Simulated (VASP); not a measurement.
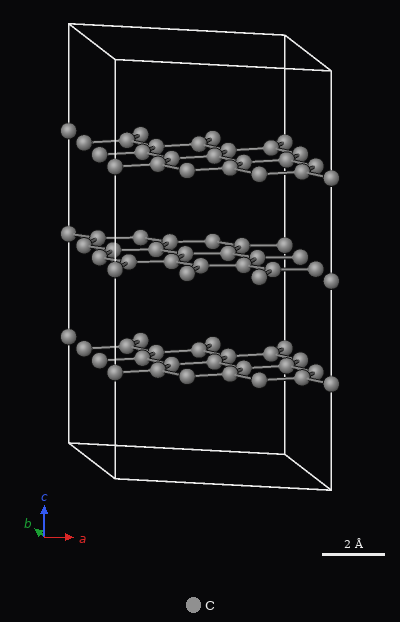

The starting structure (ball-and-stick view of the 3 × 3 repeat of the cell, with the vacuum cut short, seen slightly off an axis).

**Run report: C, geometry relaxation (part 1 of 2)**

System: C (slab, 6 atoms in the cell).
Method: Kohn-Sham DFT of a periodic cell, PBE with D3(BJ), VASP PAW PBE potentials, recommended, no spin polarisation (VASP 6.6.1).

The structure derives from an entry of the Crystallography Open Database.

**INCAR**
```
SYSTEM = C
ALGO = Normal
EDIFF = 1E-6
EDIFFG = -0.01
ENCUT = 600
GGA = PE
IBRION = 2
ISIF = 3
ISMEAR = 0
IVDW = 12
KPAR = 4
LASPH = .True.
LATTICE_CONSTRAINTS = .TRUE. .TRUE. .FALSE.
LCHARG = .False.
LREAL = .False.
LWAVE = .False.
NELM = 80
NSW = 90
PREC = Accurate
SIGMA = 0.03
```

**KPOINTS**
```
k-points
0
Gamma
  15 15 1
  0 0 0
```

**POSCAR**
```
C
1.0
    2.4700000000      0.0000000000      0.0000000000
   -1.2350000000      2.1390827500      0.0000000000
    0.0000000000      0.0000000000     24.8239500000
C
6
Direct
    0.0000000000      0.0000000000      0.3625531000
    0.6666666700      0.3333333300      0.3639207300
    0.0000000000      0.0000000000      0.4993161800
    0.3333333300      0.6666666700      0.5006838200
    0.0000000000      0.0000000000      0.6360792700
    0.6666666700      0.3333333300      0.6374469000
```

Run on 4 threads of Intel Xeon (Granite Rapids), 64 GiB of memory available, shared host.

Launched with:
```bash
cat potpaw_PBE.64/C/POTCAR > POTCAR
mpirun -np 4 vasp_std > vasp.out
```

**OSZICAR**
```
N       E                     dE             d eps       ncg     rms          rms(c)
DAV:   1     0.192440439751E+03    0.19244E+03   -0.11718E+04   864   0.138E+03
DAV:   2    -0.409756430263E+02   -0.23342E+03   -0.22193E+03  1256   0.282E+02
DAV:   3    -0.585415756281E+02   -0.17566E+02   -0.17529E+02  1032   0.939E+01
DAV:   4    -0.588492566233E+02   -0.30768E+00   -0.30731E+00  1264   0.145E+01
DAV:   5    -0.588567845525E+02   -0.75279E-02   -0.75270E-02  1368   0.195E+00    0.108E+01
DAV:   6    -0.561966548010E+02    0.26601E+01   -0.26596E+00  1128   0.102E+01    0.632E+00
DAV:   7    -0.552920748601E+02    0.90458E+00   -0.33270E+00  1168   0.114E+01    0.161E+00
DAV:   8    -0.552883325687E+02    0.37423E-02   -0.11597E-01  1264   0.219E+00    0.152E-01
DAV:   9    -0.552872555064E+02    0.10771E-02   -0.11337E-02  1184   0.642E-01    0.108E-01
DAV:  10    -0.552862950176E+02    0.96049E-03   -0.28413E-03  1272   0.373E-01    0.707E-02
DAV:  11    -0.552851939962E+02    0.11010E-02   -0.27307E-03  1208   0.301E-01    0.572E-02
DAV:  12    -0.552849935159E+02    0.20048E-03   -0.82911E-04  1232   0.181E-01    0.298E-02
DAV:  13    -0.552853502859E+02   -0.35677E-03   -0.28552E-04  1160   0.111E-01    0.219E-02
DAV:  14    -0.552856828668E+02   -0.33258E-03   -0.12031E-04  1160   0.677E-02    0.993E-03
DAV:  15    -0.552858820932E+02   -0.19923E-03   -0.52767E-05  1112   0.407E-02    0.589E-03
DAV:  16    -0.552860976744E+02   -0.21558E-03   -0.23818E-05  1000   0.307E-02    0.402E-03
DAV:  17    -0.552861987102E+02   -0.10104E-03   -0.16001E-05   936   0.248E-02    0.235E-03
DAV:  18    -0.552862292746E+02   -0.30564E-04   -0.40609E-06  1024   0.126E-02    0.129E-03
DAV:  19    -0.552862554736E+02   -0.26199E-04   -0.27012E-06   944   0.752E-03    0.674E-04
DAV:  20    -0.552862634611E+02   -0.79875E-05   -0.40552E-07   936   0.392E-03    0.583E-04
DAV:  21    -0.552862718220E+02   -0.83609E-05   -0.33817E-07   944   0.297E-03    0.257E-04
DAV:  22    -0.552862740538E+02   -0.22318E-05   -0.36370E-08   992   0.123E-03    0.217E-04
DAV:  23    -0.552862752239E+02   -0.11700E-05   -0.26293E-08   928   0.116E-03    0.127E-04
DAV:  24    -0.552862754162E+02   -0.19235E-06   -0.98235E-09  1000   0.725E-04
   1 F= -.56066975E+02 E0= -.56066685E+02  d E =-.560670E+02
       N       E                     dE             d eps       ncg     rms          rms(c)
DAV:   1    -0.552967833182E+02   -0.10508E-01   -0.85116E+00   912   0.257E+01    0.599E-01
DAV:   2    -0.552972360383E+02   -0.45272E-03   -0.30780E-02  1096   0.139E+00    0.382E-01
DAV:   3    -0.552958588027E+02    0.13772E-02   -0.37643E-03  1168   0.428E-01    0.414E-02
DAV:   4    -0.552958663255E+02   -0.75228E-05   -0.68053E-04  1208   0.177E-01    0.334E-02
DAV:   5    -0.552958457918E+02    0.20534E-04   -0.37718E-04  1144   0.123E-01    0.205E-02
DAV:   6    -0.552958433149E+02    0.24769E-05   -0.57775E-05  1192   0.576E-02    0.591E-03
DAV:   7    -0.552958451010E+02   -0.17861E-05   -0.72152E-06  1160   0.238E-02    0.386E-03
DAV:   8    -0.552958468822E+02   -0.17812E-05   -0.60653E-07   936   0.704E-03    0.270E-03
DAV:   9    -0.552958537621E+02   -0.68799E-05   -0.12736E-06   920   0.628E-03    0.114E-03
DAV:  10    -0.552958549800E+02   -0.12179E-05   -0.80456E-08  1016   0.197E-03    0.715E-04
DAV:  11    -0.552958603004E+02   -0.53205E-05   -0.42748E-07   880   0.268E-03    0.345E-04
DAV:  12    -0.552958616049E+02   -0.13045E-05   -0.35726E-08   944   0.945E-04    0.247E-04
DAV:  13    -0.552958626680E+02   -0.10631E-05   -0.27271E-08   904   0.696E-04    0.116E-04
DAV:  14    -0.552958633178E+02   -0.64974E-06   -0.67882E-09   920   0.421E-04
   2 F= -.56078013E+02 E0= -.56077722E+02  d E =-.110374E-01
       N       E                     dE             d eps       ncg     rms          rms(c)
DAV:   1    -0.553143060767E+02   -0.18443E-01   -0.16314E+00   904   0.112E+01    0.255E-01
DAV:   2    -0.553143662984E+02   -0.60222E-04   -0.55990E-03  1168   0.595E-01    0.169E-01
DAV:   3    -0.553141203778E+02    0.24592E-03   -0.72389E-04  1200   0.193E-01    0.325E-02
DAV:   4    -0.553141161839E+02    0.41939E-05   -0.12399E-04  1192   0.798E-02    0.141E-02
DAV:   5    -0.553141139414E+02    0.22425E-05   -0.75406E-05  1160   0.563E-02    0.917E-03
DAV:   6    -0.553141146445E+02   -0.70306E-06   -0.15102E-05   944   0.286E-02    0.309E-03
DAV:   7    -0.553141155172E+02   -0.87268E-06   -0.17659E-06  1008   0.122E-02
   3 F= -.56095811E+02 E0= -.56095520E+02  d E =-.288360E-01
       N       E                     dE             d eps       ncg     rms          rms(c)
DAV:   1    -0.553134129374E+02    0.70171E-03   -0.38640E-01   896   0.566E+00    0.280E-01
DAV:   2    -0.553126224550E+02    0.79048E-03   -0.25052E-03  1128   0.420E-01    0.184E-01
DAV:   3    -0.553120279606E+02    0.59449E-03   -0.79866E-04  1072   0.205E-01    0.345E-02
DAV:   4    -0.553120313106E+02   -0.33500E-05   -0.28313E-05  1160   0.404E-02    0.123E-02
DAV:   5    -0.553120367697E+02   -0.54591E-05   -0.43735E-06  1008   0.162E-02    0.707E-03
DAV:   6    -0.553120436517E+02   -0.68819E-05   -0.97765E-06   944   0.213E-02    0.303E-03
DAV:   7    -0.553120453950E+02   -0.17433E-05   -0.37887E-06   928   0.133E-02    0.172E-03
DAV:   8    -0.553120482645E+02   -0.28695E-05   -0.33703E-07   896   0.425E-03    0.103E-03
DAV:   9    -0.553120564108E+02   -0.81463E-05   -0.10714E-06   896   0.449E-03    0.552E-04
DAV:  10    -0.553120586205E+02   -0.22097E-05   -0.14398E-07   912   0.176E-03    0.551E-04
DAV:  11    -0.553120612095E+02   -0.25890E-05   -0.39921E-07   848   0.250E-03    0.252E-04
DAV:  12    -0.553120614139E+02   -0.20437E-06   -0.16384E-08   872   0.726E-04
   4 F= -.56092254E+02 E0= -.56091964E+02  d E =0.355680E-02
       N       E                     dE             d eps       ncg     rms          rms(c)
DAV:   1    -0.553165608724E+02   -0.44997E-02   -0.16436E-01   960   0.370E+00    0.183E-01
DAV:   2    -0.553162355995E+02    0.32527E-03   -0.10341E-03  1168   0.267E-01    0.120E-01
DAV:   3    -0.553160089417E+02    0.22666E-03   -0.34499E-04  1064   0.134E-01    0.215E-02
DAV:   4    -0.553160063357E+02    0.26060E-05   -0.12097E-05  1144   0.263E-02    0.819E-03
DAV:   5    -0.553160068353E+02   -0.49958E-06   -0.35601E-06   936   0.132E-02
   5 F= -.56097277E+02 E0= -.56096986E+02  d E =-.146563E-02
```

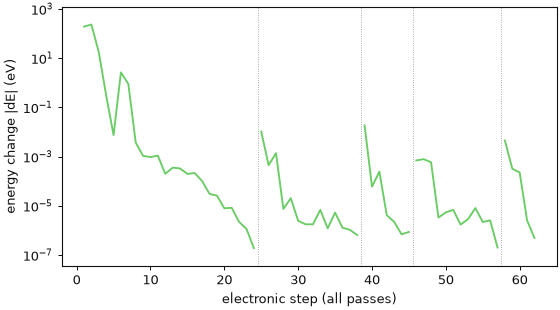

Convergence of the self-consistent field: energy change |dE| against the electronic step. Each stretch between dotted lines is the SCF of one geometry step of a relaxation. The 5 ionic steps take 5 to 24 electronic steps each. The density is held fixed in the first few steps, and dE rises again when its update begins.

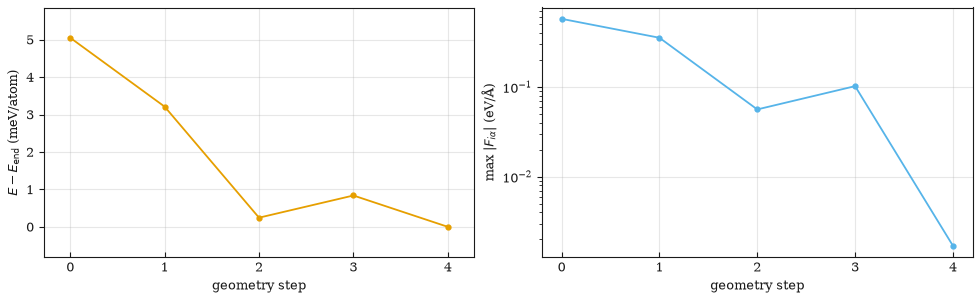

Progress of the relaxation, step by step (steps are counted from 0).

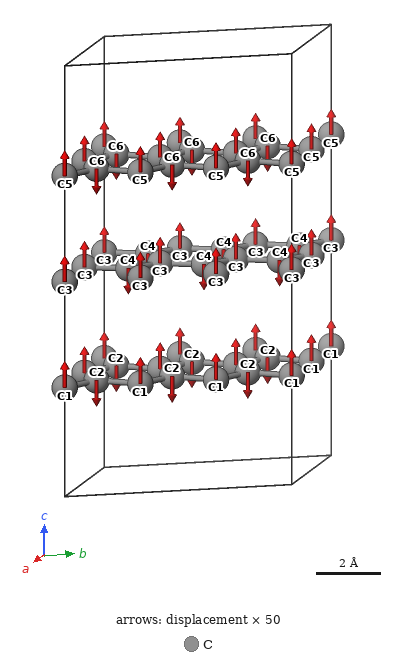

The starting structure with the displacements as red arrows, magnified 50 times (ball-and-stick view of the 2 × 3 repeat of the cell, with the vacuum cut short, seen slightly off an axis). Over 4 geometry steps the energy falls by 5.1 meV per atom. The largest force component goes from 0.58 to 0.0017 eV/Å. The largest moves relative to the cell, 0.017 Å, are those of C1, C2, C3, C4 and C6. In the plane the drawn cell goes a 4.940 → 4.931 Å (−0.2 %), b 7.410 → 7.397 Å (−0.2 %). (Atoms are counted from 1 in the order of the input.)

**Parts of OUTCAR**
```
SYSTEM = C
   EDIFF = 1E-6
   EDIFFG = -0.01
   ENCUT = 600
   GGA = PE
   IBRION = 2
   ISIF = 3
   ISMEAR = 0
   IVDW = 12
   LASPH = .True.
   LREAL = .False.
   NELM = 80
   NSW = 90
   PREC = Accurate
 IVDW          = 12
 VDW_S6        =  1.00000000  s6, scaling of the dipole-dipole dispersion
 VDW_S8        =  0.78750002  s8, scaling of the dipole-quadrupole dispersion
 VDW_A1        =  0.42890000  a1, scaling of the critical radii
 VDW_A2        =  4.44070005  a2, offset of the critical radii
 VDW_RADIUS    = 50.20216178  two-body interaction cutoff (in Angstroms)
 VDW_CNRADIUS  = 21.16708996  CN, coordination number cutoff (in Angstroms)

 ion  position               nearest neighbor table
   1  0.000  0.000  0.363-   2 1.43   2 1.43   2 1.43
   2  0.667  0.333  0.364-   1 1.43   1 1.43   1 1.43
   3  0.000  0.000  0.499-   4 1.43   4 1.43   4 1.43
   4  0.333  0.667  0.501-   3 1.43   3 1.43   3 1.43
   5  0.000  0.000  0.636-   6 1.43   6 1.43   6 1.43
   6  0.667  0.333  0.637-   5 1.43   5 1.43   5 1.43

  LATTYP: Found a hexagonal cell.
 ALAT       =     2.4700000000
 C/A-ratio  =    10.0501821862

  Lattice vectors:

 A1 = (   2.4700000000,   0.0000000000,   0.0000000000)
 A2 = (  -1.2350000000,   2.1390827500,   0.0000000000)
 A3 = (   0.0000000000,   0.0000000000,  24.8239500000)

Analysis of symmetry for initial positions (statically):
=====================================================================
 Subroutine PRICEL returns:
 Original cell was already a primitive cell.

 Routine SETGRP: Setting up the symmetry group for a
 hexagonal supercell.

 Subroutine GETGRP returns: Found  6 space group operations
 (whereof  6 operations were pure point group operations)
 out of a pool of 24 trial point group operations.

The static configuration has the point symmetry C_3v.

Analysis of symmetry for dynamics (positions and initial velocities):
=====================================================================
 Subroutine PRICEL returns:
 Original cell was already a primitive cell.

 Routine SETGRP: Setting up the symmetry group for a
 hexagonal supercell.

 Subroutine GETGRP returns: Found  6 space group operations
 (whereof  6 operations were pure point group operations)
 out of a pool of 24 trial point group operations.

The dynamic configuration has the point symmetry C_3v.

 Subroutine INISYM returns: Found  6 space group operations
 (whereof  6 operations are pure point group operations),
 and found     1 'primitive' translations

----------------------------------------------------------------------------------------

                                     Primitive cell

  volume of cell :     131.1582

  direct lattice vectors                    reciprocal lattice vectors
     2.470000000  0.000000000  0.000000000     0.404858300  0.233745048  0.000000000
    -1.235000000  2.139082750  0.000000000     0.000000000  0.467490096  0.000000000
     0.000000000  0.000000000 24.823950000     0.000000000  0.000000000  0.040283678

  length of vectors
     2.470000000  2.470000002 24.823950000     0.467490096  0.467490096  0.040283678

  position of ions in fractional coordinates (direct lattice)
     0.000000000  0.000000000  0.362553100
     0.666666670  0.333333330  0.363920730
     0.000000000  0.000000000  0.499316180
     0.333333330  0.666666670  0.500683820
     0.000000000  0.000000000  0.636079270
     0.666666670  0.333333330  0.637446900

  ion indices of the primitive-cell ions
   primitive index   ion index
                 1           1
                 2           2
                 3           3
                 4           4
                 5           5
                 6           6

----------------------------------------------------------------------------------------

 KPOINTS: k-points

Automatic generation of k-mesh.
 Grid dimensions read from file:
 generate k-points for:   15   15    1

 Generating k-lattice:

  Cartesian coordinates                     Fractional coordinates (reciprocal lattice)
     0.026990553  0.015583003  0.000000000     0.066666667  0.000000000  0.000000000
     0.000000000  0.031166006  0.000000000     0.000000000  0.066666667  0.000000000
     0.000000000  0.000000000  0.040283678     0.000000000  0.000000000  1.000000000

  Length of vectors
     0.031166006  0.031166006  0.040283678

  Shift w.r.t. Gamma in fractional coordinates (k-lattice)
     0.000000000  0.000000000  0.000000000

 Subroutine IBZKPT returns following result:
 ===========================================

 Found     27 irreducible k-points:

 Following reciprocal coordinates:
            Coordinates               Weight
  0.000000  0.000000  0.000000      1.000000
  0.066667 -0.000000  0.000000      6.000000
  0.133333  0.000000  0.000000      6.000000
  0.200000 -0.000000  0.000000      6.000000
  0.266667  0.000000  0.000000      6.000000
  0.333333 -0.000000  0.000000      6.000000
  0.400000  0.000000  0.000000      6.000000
  0.466667  0.000000  0.000000      6.000000
  0.066667  0.066667  0.000000      6.000000
  0.133333  0.066667  0.000000     12.000000
  0.200000  0.066667  0.000000     12.000000
  0.266667  0.066667  0.000000     12.000000
  0.333333  0.066667  0.000000     12.000000
  0.400000  0.066667  0.000000     12.000000
  0.466667  0.066667  0.000000      6.000000
  0.133333  0.133333  0.000000      6.000000
  0.200000  0.133333  0.000000     12.000000
  0.266667  0.133333  0.000000     12.000000
  0.333333  0.133333  0.000000     12.000000
  0.400000  0.133333  0.000000     12.000000
  0.200000  0.200000  0.000000      6.000000
  0.266667  0.200000  0.000000     12.000000
  0.333333  0.200000  0.000000     12.000000
  0.400000  0.200000  0.000000      6.000000
 [... further k-points ...]
   k-points           NKPTS =     27   k-points in BZ     NKDIM =     27   number of bands    NBANDS=     16
   number of dos      NEDOS =    301   number of ions     NIONS =      6
   total plane-waves  NPLWV =  80000
   dimension x,y,z NGX =    20 NGY =   20 NGZ =  200
   dimension x,y,z NGXF=    40 NGYF=   40 NGZF=  400
   ions per type =               6
   NGX,Y,Z   is equivalent  to a cutoff of  13.46, 13.46, 13.39 a.u.
   NGXF,Y,Z  is equivalent  to a cutoff of  26.92, 26.92, 26.79 a.u.
 SYSTEM =  C
   PREC   = accura    normal or accurate (medium, high low for compatibility)
   ISTART =      0    job   : 0-new  1-cont  2-samecut
   ICHARG =      2    charge: 1-file 2-atom 10-const
   ISPIN  =      1    spin polarized calculation?
   LNONCOLLINEAR =      F non collinear calculations
   LSORBIT =      F    spin-orbit coupling
   LASPH  =      T    aspherical Exc in radial PAW
   ENCUT  =  600.0 eV  44.10 Ry    6.64 a.u.   4.93  4.93 49.58*2*pi/ulx,y,z
   NELM   =     80;   NELMIN=  2; NELMDL= -5     # of ELM steps
   EDIFF  = 0.1E-05   stopping-criterion for ELM
   LREAL  =      F    real-space projection
   EDIFFG = -.1E-01   stopping-criterion for IOM
   NSW    =     90    number of steps for IOM
   IBRION =      2    ionic relax: 0-MD 1-quasi-New 2-CG
   NFREE  =      1    steps in history (QN), initial steepest desc. (CG)
   ISIF   =      3    stress and relaxation
   ISYM   =      2    0-nonsym 1-usesym 2-fastsym
   POTIM  = 0.5000    time-step for ionic-motion
   TEBEG  =    0.0;   TEEND  =   0.0 temperature during run
   PSTRESS=    0.0 pullay stress
   NELECT =      24.0000    total number of electrons
   NUPDOWN=      -1.0000    fix difference up-down
   EMIN   =  10.00;   EMAX   =-10.00  energy-range for DOS
   EFERMI =   0.00;   METHOD = LEGACY
   ISMEAR =     0;   SIGMA  =   0.03  broadening in eV -4-tet -1-fermi 0-gaus
   EFERMI_NEDOS =   21; number of points for ismear=-14 and -15
   IALGO  =     38    algorithm
   IMIX   =      4    mixing-type and parameters
     AMIX     =   0.40;   BMIX     =  1.00
     AMIX_MAG =   1.60;   BMIX_MAG =  1.00
  volume/ion in A,a.u.               =      21.86       147.52
  Fermi-wavevector in a.u.,A,eV,Ry     =   0.929423  1.756355 11.753082  0.863827
  Thomas-Fermi vector in A             =   2.055704
   LORBIT       =      0    0 simple, 1 ext, 2 COOP (PROOUT), +10 PAW based schemes
   GGA     = PE    functional components
   LHFCALC =     F    Hartree Fock is set to
   AEXX    =    0.0000 exact exchange contribution
   IVDW    =    12    specifies the selected vdW correction
   LEPSILON=     F    determine dielectric tensor
   LRPA    =     F    only Hartree local field effects (RPA)
 conjugate gradient relaxation of ions
 non-spin polarized calculation
 Gauss-broadening in eV      SIGMA  =   0.03
  energy-cutoff  :      600.00
  volume of cell :      131.16
 maximum number of plane-waves:      4467
 NGX is ok and might be reduce to    20
   NGX =  9   NGY =  9   NGZ = 99

--------------------------------------- Ionic step        1  -------------------------------------------

 number of electron      24.0000000 magnetization

 Free energy of the ion-electron system (eV)
  ---------------------------------------------------
  ext. energy  EPLUGINS =         0.00000000
  ---------------------------------------------------
  free energy    TOTEN  =       -55.28627542 eV

  energy without entropy =      -55.28569482  energy(sigma->0) =      -55.28598512

------------------------ aborting loop because EDIFF is reached ----------------------------------------

 Edisp (eV)   -0.78070

 E8    (eV) :    -0.2291

  FORCE on cell =-STRESS in cart. coord.  units (eV):
  Direction    XX          YY          ZZ          XY          YZ          ZX
  --------------------------------------------------------------------------------------
  -------------------------------------------------------------------------------------
  Total      -0.77046    -0.77046    -0.18067     0.00000     0.00000     0.00000
  in kB      -9.41163    -9.41163    -2.20702     0.00000     0.00000     0.00000
  external pressure =       -7.01 kB  Pullay stress =        0.00 kB

 VOLUME and BASIS-vectors are now :
```

Run time: the PBE+D3(BJ) cell relaxation behind this (6 atoms in its input) took 85 s on 4 MPI ranks of Intel Xeon 6975P-C (Granite Rapids). The machine was shared, so the time is rough.
